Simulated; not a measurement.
# WSe2: two normal modes frozen in, part 3 of 3

A grid of calculations on WSe2 (P-6m2, No. 187; 3 atoms in the cell), to see where the energy is lowest and how it rises around there.

DFT PBEsol, scalar-relativistic, plane waves, PAW. The steps go on from the part before.

### 16 Variant: accuracy high

File input.yaml:

```yaml
crystal:
  lattice:
    - [3.2702124402, 0.0, 0.0]
    - [-1.6351062201, 2.832087049, 0.0]
    - [0.0, 0.0, 16.6611439352]
  atoms:
    - { symbol: W, position: [0.0, 0.0, 0.0] }
    - { symbol: Se, position: [0.2932747737, 0.6666666667, 0.1003991023] }
    - { symbol: Se, position: [0.373391893, 0.6666666667, 0.8996008977] }
basis:
  ecutwfc: 420
kpoints:
  mp_grid: { grid: [9, 9, 2] }
hamiltonian:
  xc: pbesol
  pseudopotentials: { kind: paw, paw: { folder: soft_1 } }
scf:
  occupations: { method: gaussian, width: 0.05 }
output:
  forces: true
  eigenvalues: true
  stress: true
accuracy: high
```

Launch:

```
dft run input.yaml --threads 1 --pin off --max-ram 2048MiB --backend cpu --events-out ev --progress --plain --runs-dir out
```

The program printed:

```text
Warning: <dir> the record states the generating functional pbe (its physics header spells it `PBE`), which answers neither for hamiltonian.xc's functional nor for the pbesol family's — results may be inconsistent (PPs are generated against a specific XC)
Warning: <dir> the record states the generating functional pbe (its physics header spells it `PBE`), which answers neither for hamiltonian.xc's functional nor for the pbesol family's — results may be inconsistent (PPs are generated against a specific XC)
Warning: RAYON_NUM_THREADS=1 ignored (pool sized by the plan → 1); use --threads N
Engine: dft, aarch64-unknown-linux-gnu
Pseudopotentials: kind: paw
Pseudopotential: W, paw, valence charge 14, recommended cutoff 420 eV (normal), <dir>
Pseudopotential: Se, paw, valence charge 16, recommended cutoff 420 eV (normal), <dir>
Functional definition: PBEsol
  exchange = pbesol_x
  correlation = pbesol_c
Crystal: 3 atoms, lattice volume = 154.308 Å³
Basis set: ecut = 420 eV, 3067 PW (Γ), exchange–correlation on 50×50×250 points (8 copies of the dense FFT grid, shifted against one another)
Bands: 28, of which v1, the nominal top of the filled ones, is band 23 counted from 1 (22 counted from 0)
Symmetry: 2 space group operations
Space group: C2 (ITA 5), of the structure as read, at distance tolerance 5.4e-5 Å
k-points: 50 of 162 (time reversal used)
Non-local potential: W, projectors of the file, l = 0: 3, l = 1: 2, l = 2: 2, l = 3: 1
Non-local potential: Se, projectors of the file, l = 0: 2, l = 1: 2, l = 2: 3, l = 3: 1
PAW form: soft (Blöchl's): semilocal exchange-correlation on the pseudo side does not see the compensation charge
PAW frozen core: W, regenerated for the run's functional, and the local potential with it (the file was generated under x = pbe(κ = 0.804, μ = 0.2195149727645171), c = pbe(β = 0.06672455060314922))
PAW frozen core: Se, regenerated for the run's functional, and the local potential with it (the file was generated under x = pbe(κ = 0.804, μ = 0.2195149727645171), c = pbe(β = 0.06672455060314922))
PAW one-centre angular grid: W, 590 points (default); XC on 64 Gauss nodes
PAW one-centre angular grid: Se, 590 points (default); XC on 64 Gauss nodes
Initial density: superposition of atomic densities (neutral atoms: chi_scale 0, normalization atom)
Initial wavefunctions: pseudopotential atomic-orbital guess
Functional: x = pbesol(κ = 0.804, μ = 0.12345679012345678), c = pbesol(β = 0.046)
iter 1 solved again at ethr=2.70e-3 eV; its pass at ethr=3.10e-3 eV (dr2=1.24e0 eV) is discarded
SCF iter   1: F=—  HF=-21107.975331 eV  |F-HF|=—  |Δ(HF+E_count)|=         —  Δρ=2.17e-2  dr2=1.26e0  ethr=2.70e-3  ⟨swp⟩=1.0  Hψ=8767  notcnv=0
preconditioner: auto → none  [insulator: Δε(μ)=1.562 eV  Ē_g=9.127 eV  σ=0.050 eV  W_gap=1.00  n_scr=16 (ndim 8)  ℏωp=12.7 eV  f_vac=0.592  D(μ)=0.00/eV (n_scr^D=0)  ε∞_Penn≈2.9]
SCF iter   2: F=—  HF=-21107.846666 eV  |F-HF|=—  |Δ(HF+E_count)|=   1.29e-1  Δρ=1.70e-2  dr2=1.54e0  ethr=2.70e-3  ⟨swp⟩=3.7  Hψ=3136  notcnv=0  defer=24
SCF iter   3: F=—  HF=-21107.726613 eV  |F-HF|=—  |Δ(HF+E_count)|=   1.20e-1  Δρ=1.19e-2  dr2=7.69e-1  ethr=2.70e-3  ⟨swp⟩=3.1  Hψ=2216  notcnv=0  defer=50
SCF iter   4: F=—  HF=-21107.627619 eV  |F-HF|=—  |Δ(HF+E_count)|=   9.90e-2  Δρ=5.16e-3  dr2=1.07e-1  ethr=1.67e-3  ⟨swp⟩=2.0  Hψ=1844  notcnv=0  defer=50
SCF iter   5: F=—  HF=-21107.609783 eV  |F-HF|=—  |Δ(HF+E_count)|=   1.78e-2  Δρ=1.40e-3  dr2=5.96e-3  ethr=2.33e-4  ⟨swp⟩=2.0  Hψ=1938  notcnv=0
automatic band count: iteration 5 solves 27 bands in place of 28: the levels show a gap, and the empty bands left out lie too high to hold charge; the band table lists the bands solved (type scf.n_extra_bands for more)
SCF iter   6: F=—  HF=-21107.608698 eV  |F-HF|=—  |Δ(HF+E_count)|=   1.08e-3  Δρ=2.56e-4  dr2=2.18e-4  ethr=1.30e-5  ⟨swp⟩=2.0  Hψ=1780  notcnv=0
SCF iter   7: F=—  HF=-21107.608654 eV  |F-HF|=—  |Δ(HF+E_count)|=   4.37e-5  Δρ=3.99e-5  dr2=3.14e-6  ethr=4.74e-7  ⟨swp⟩=2.5  Hψ=2231  notcnv=0
SCF iter   8: F=—  HF=-21107.608605 eV  |F-HF|=—  |Δ(HF+E_count)|=   4.91e-5  Δρ=7.60e-6  dr2=4.56e-8  ethr=2.17e-10  ⟨swp⟩=7.1  Hψ=7918  notcnv=0
iter 9 met the thresholds in force, and the SCF goes on for the forces or the stress (scf.convergence.dr2_threshold)
SCF iter   9: F=-21107.608605 eV  HF=-21107.608605 eV  |F-HF|=8.80e-10  |Δ(HF+E_count)|=   5.45e-9  Δρ=1.64e-6  dr2=1.26e-9  ethr=9.90e-11  ⟨swp⟩=3.0  Hψ=5355  notcnv=0
SCF iter  10: F=—  HF=-21107.608605 eV  |F-HF|=—  |Δ(HF+E_count)|=   1.08e-9  Δρ=2.26e-7  dr2=6.71e-11  ethr=2.73e-12  ⟨swp⟩=2.0  Hψ=1706  notcnv=0
SCF iter  11: F=-21107.608605 eV  HF=-21107.608605 eV  |F-HF|=1.46e-11  |Δ(HF+E_count)|=  2.55e-11  Δρ=3.79e-8  dr2=6.38e-12  ethr=1.00e-12  ⟨swp⟩=5.0  Hψ=5439  notcnv=0
SCF 1 converged in 11 iterations: F = -21107.608605 eV  dr2 = 6.38e-12
SCF converged after 11 iterations
Free energy (F): -21107.608605 eV
Harris-Foulkes:  -21107.608605 eV  (|F-HF|=1.46e-11)
Internal energy: -21107.608605 eV  (E = F + TS)
E sigma→0 (E₀):  -21107.608605 eV
Fermi energy:    2.519481 eV
--- Per-component energies (eV) ---
  E_band       = -1346.561003
  E_kinetic    = 645.710471
  E_local      = -33088.761646  (includes V_loc(G=0)·N_el)
  E_nonlocal   = -727.909837
  E_hartree    = 16389.873244
  E_xc         = -435.926186
  E_vxc        = -412.943174  (∫ρ·V_xc dr)
  E_paw        = -12623.661197  (= ΣΔE_a)
  E_vpaw       = -542.403007  (= ΣTr[D̂ρ^β])
  E_aug_tail   = -0.000613  (compensation charges beyond the density's cutoff)
  E_ewald      = 8730.828397
  E_core_change = 2.238761  (= ΣΔE_core)
  E_smearing   = -0.000000  (= −TS)
  E_closure    = 0.000000  (closes the sum)
  Σ components = -21107.608605   (vs F -21107.608605, Δ=0.00e0)
--- Forces (eV/Å), atoms counted from 1 ---
  atom   1  W      0.00000000     0.24239210     0.00000000
  atom   2  Se     1.14131648    -0.12119613     0.19551607
  atom   3  Se    -1.14131648    -0.12119613    -0.19551607
  max |Σ_I F_I| component: 1.58e-7 eV/Å
--- Stress (GPa, compression-positive) ---
        0.189046       0.000000       3.964541
        0.000000       0.160711       0.000000
        3.964541       0.000000       0.679127
  P = ⅓ Tr σ = 0.3430 GPa (3.430 kbar)
--- Band table (eV; the first three rows and the last of 50) ---
  k-point 0: bands = ["-72.2351", "-45.8886", "-45.8884", "-45.8852", "-45.8852", "-45.8528", "-45.8522", "-45.8502", "-45.8492", "-45.8368", "-45.8352", "-36.5142", "-36.3588", "-36.3542", "-13.2463", "-11.9497", "-4.6509", "-0.9320", "-0.6937", "-0.3299", "0.3953", "0.4791", "1.3273", "4.5102", "4.5513", "5.0407", "5.0463"]
  k-point 1: bands = ["-72.2351", "-45.8886", "-45.8884", "-45.8852", "-45.8852", "-45.8528", "-45.8522", "-45.8502", "-45.8492", "-45.8368", "-45.8352", "-36.5142", "-36.3588", "-36.3542", "-13.2463", "-11.9497", "-4.6509", "-0.9320", "-0.6937", "-0.3299", "0.3953", "0.4791", "1.3273", "4.5102", "4.5512", "5.0406", "5.0463"]
  k-point 2: bands = ["-72.2338", "-45.8883", "-45.8882", "-45.8850", "-45.8849", "-45.8530", "-45.8522", "-45.8503", "-45.8496", "-45.8366", "-45.8349", "-36.5080", "-36.3843", "-36.3657", "-13.0556", "-11.8544", "-4.4075", "-1.2366", "-1.1121", "-0.3603", "0.1036", "0.5082", "1.2500", "4.1368", "4.2006", "4.8525", "4.9566"]
  k-point 49: bands = ["-72.2251", "-45.8876", "-45.8865", "-45.8827", "-45.8825", "-45.8541", "-45.8531", "-45.8509", "-45.8497", "-45.8353", "-45.8332", "-36.5532", "-36.4670", "-36.4397", "-11.4731", "-11.0738", "-3.7802", "-3.0338", "-2.5496", "-1.8667", "-1.1615", "-0.0495", "1.0683", "3.5451", "4.4266", "4.6096", "6.2265"]
```

Wall time 42 s (1 thread of Arm Neoverse N1, shared host); peak memory 0.46 GiB.

| run | ending | energy change | pressure (GPa) | gap (eV) | force (eV/Å) | cycles | time |
| --- | --- | --- | --- | --- | --- | --- | --- |
| step 15 | converged | 0 | 0.3 | 1.67 | 1.16 | 9 | 36 s |
| variant | converged | 0.0 meV/atom | 0.3 | 1.67 | 1.16 | 11 | 42 s |

The changed input (accuracy level) leaves the energy the same to the digits printed.

### 17 Point (−0.087 Å, −0.087 Å)

File input.yaml:

```yaml
crystal:
  lattice:
    - [3.2702124402, 0.0, 0.0]
    - [-1.6351062201, 2.832087049, 0.0]
    - [0.0, 0.0, 16.6611439352]
  atoms:
    - { symbol: W, position: [0.0, 0.0, 0.0] }
    - { symbol: Se, position: [0.2912251581, 0.635841343, 0.1003991023] }
    - { symbol: Se, position: [0.3754415086, 0.6974919904, 0.8996008977] }
basis:
  ecutwfc: 420
kpoints:
  mp_grid: { grid: [9, 9, 2] }
hamiltonian:
  xc: pbesol
  pseudopotentials: { kind: paw, paw: { folder: soft_1 } }
scf:
  occupations: { method: gaussian, width: 0.05 }
output:
  forces: true
  stress: true
  eigenvalues: true
```

Launch:

```
dft run input.yaml --threads 1 --pin off --max-ram 2048MiB --backend cpu --events-out ev --progress --plain --runs-dir out
```

The program printed (excerpt; [...] marks lines left out):

```text
Warning: <dir> the record states the generating functional pbe (its physics header spells it `PBE`), which answers neither for hamiltonian.xc's functional nor for the pbesol family's — results may be inconsistent (PPs are generated against a specific XC)
[...]
Warning: RAYON_NUM_THREADS=1 ignored (pool sized by the plan → 1); use --threads N
[...]
Pseudopotentials: kind: paw
Pseudopotential: W, paw, valence charge 14, recommended cutoff 420 eV (normal), <dir>
Pseudopotential: Se, paw, valence charge 16, recommended cutoff 420 eV (normal), <dir>
Functional definition: PBEsol
[...]
SCF converged after 10 iterations
Free energy (F): -21107.625321 eV
[...]
E sigma→0 (E₀):  -21107.625321 eV
Fermi energy:    2.518761 eV
[...]
--- Forces (eV/Å), atoms counted from 1 ---
  atom   1  W      0.21543501     0.00006010     0.02139873
  atom   2  Se     0.65314863     0.76081610     0.16279931
  atom   3  Se    -0.86858360    -0.76087659    -0.18424653
[...]
--- Stress (GPa, compression-positive) ---
        0.155588       0.013516       2.642971
        0.013516       0.154064       2.642915
        2.642971       2.642914       0.602737
  P = ⅓ Tr σ = 0.3041 GPa (3.041 kbar)
--- Band table (eV; the first three rows and the last of 82) ---
[... band rows left out ...]
[...]
```

Run time: 54 s. Hardware: 1 thread of Arm Neoverse N1, shared host; peak memory 0.53 GiB.

On the map this point reads 133 meV.

### 18 All points together

16 points were computed, 33 more follow by symmetry. Energies in meV, from the relaxed high-symmetry cell:

```csv
"amplitude of mode 5 (174 cm⁻¹), largest displacement (Å) ↓, amplitude of mode 4 (174 cm⁻¹), largest displacement (Å) →",−0.131,−0.087,−0.044,0.000,0.044,0.087,0.131
0.131,299,216,166,150,166,216,299
0.087,216,133,83,67,83,133,216
0.044,166,83,33,17,33,83,166
0.000,150,67,17,0,17,67,150
−0.044,166,83,33,17,33,83,166
−0.087,216,133,83,67,83,133,216
−0.131,299,216,166,150,166,216,299
```

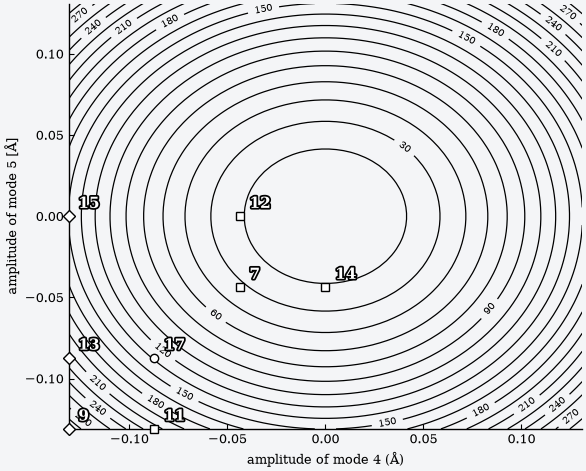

The map; numbers mark the steps of this session that print a point's run. Drawn: contour lines labelled in meV.

The pressure (GPa) at each point:

```
amplitude of mode 5 (174 cm⁻¹), largest displacement (Å) ↓, amplitude of mode 4 (174 cm⁻¹), largest displacement (Å) →  −0.131  −0.087  −0.044  0.000  0.044  0.087  0.131
                                                                                                                 0.131    0.69    0.50    0.38   0.34   0.38   0.50   0.69
                                                                                                                 0.087    0.50    0.30    0.19   0.15   0.19   0.30   0.50
                                                                                                                 0.044    0.38    0.19    0.07   0.03   0.07   0.19   0.38
                                                                                                                 0.000    0.34    0.15    0.03  −0.01   0.03   0.15   0.34
                                                                                                                −0.044    0.38    0.19    0.07   0.03   0.07   0.19   0.38
                                                                                                                −0.087    0.50    0.30    0.19   0.15   0.19   0.30   0.50
                                                                                                                −0.131    0.69    0.50    0.38   0.34   0.38   0.50   0.69
```

### 19 What came out

This closing draws on all 3 parts. Changes of volume or cell count from the first structure of part 1.

```
                                                                                             quantity                                                                                   value
                                                                                         relaxed cell             a = 3.270 Å, b = 3.270 Å, c = 16.661 Å, α = 90.00°, β = 90.00°, γ = 120.00°
                                                                                 space group (0.01 Å)                                                                         P-6m2 (No. 187)
                                                                                               volume                                                                           51.44 Å³/atom
                                                                                         lowest point                                                               (0.000 Å, 0.000 Å), 0 meV
                                                                               highest computed point                                          (−0.131 Å, −0.131 Å), 299 meV above the lowest
                                                                                                modes                                                                    9 from 0 to 308 cm⁻¹
                                                                                       pressure (GPa)  −0.01 at (0.000 Å, 0.000 Å) to 0.69 at (−0.131 Å, −0.131 Å); −0.01 at the lowest point
                                                                                  time for all points                                                         13 min on 1 thread, shared host
              step 8, run with mp_grid.grid [6, 6, 1], mp_grid.shift [0.5, 0.5, 0.5] (against step 7)                            -0.4 meV/atom; the gap on the mesh goes from 1.69 to 2.05 eV
step 10, run with preconditioner kerker_dos, dr2_threshold 1.0e-06, ecutwfc left out (against step 9)                                                                            0.0 meV/atom
                                                    step 16, run with accuracy high (against step 15)                                                                            0.0 meV/atom
```

In words: Relaxation lowered the volume by 2.8 %. No mode of this cell is imaginary beyond 10 cm⁻¹; other wave vectors were not probed. The lowest computed point is at (0.000 Å, 0.000 Å), which is the relaxed high-symmetry cell itself. No other kind of well shows on this grid. The highest computed point, (−0.131 Å, −0.131 Å), lies 299 meV above the lowest. Round the minimum the two coordinates are nearly uncoupled. A rigid map gives upper bounds: relaxing the other coordinates can only lower a point. These runs have no spin-orbit coupling; with W it would split and shift bands.
